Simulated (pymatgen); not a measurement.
# Two forms of Rb₂CoPbN₆O₁₂ told apart by their powder lines

Rb₂CoPbN₆O₁₂ is shown here in two structures: cubic Fm3̄ with a = 10.703 Å, and orthorhombic Fmmm with a = 10.490 Å, b = 10.854 Å and c = 10.917 Å; both cells were computed by DFT. Both patterns are computed, not measured: kinematic X-ray intensities for Co Kα₁ radiation (1.7890 Å) from 10° to 55°, with B factors of 0.5 to 0.9 Å² and neutral spherical atoms. Lines under 1 % of the strongest are left out.

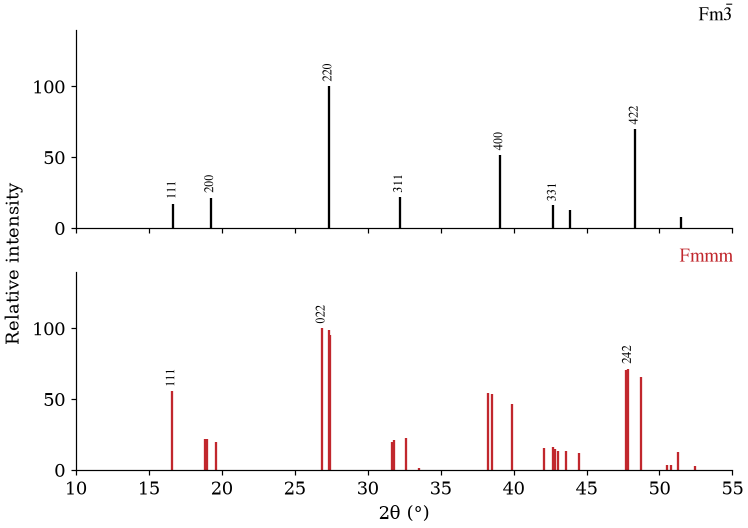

A line at 47.73° (70 %) points to Fmmm: Fm3̄ has none within 0.6° of it. The Fm3̄ form takes 13.9 Å³ an atom, the Fmmm form 14.1 Å³. The simulation doesn't tell which of the two is stable.

Wall times of the underlying runs (pymatgen, X-ray powder pattern, Rb2CoPbN6O12): 2 runs, 2.5 to 2.6 s each, on 1 thread of Arm Neoverse N1, shared host.
